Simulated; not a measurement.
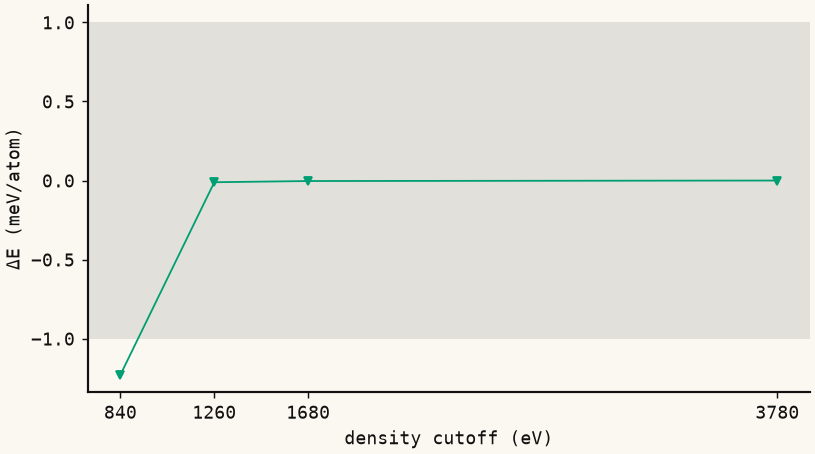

Scan of the density cutoff.
- system: In3Se (Pm-3m, 4 atoms in the cell)
- method: DFT PBEsol, scalar-relativistic, plane waves, PAW; cutoff 420 eV, 10×10×10 k-mesh, Gaussian smearing of 0.1 eV
ΔE is the free energy less its value at the largest setting, 3780 eV.
Dashed lines or grey bands mark the tolerance: 1 meV/atom.

What is enough for the free energy to 1 meV/atom?

Answer. The free energy is within 1 meV/atom of the largest setting's value from 1260 eV on. It is off by −1.2 meV/atom at 840 eV.

Time and hardware: 4 timed runs behind this (PBEsol single point) needed 11 to 16 s of wall time each, on one thread of Arm Neoverse V2 or Intel Xeon Platinum 8488C (Sapphire Rapids). Shared hosts; development build.
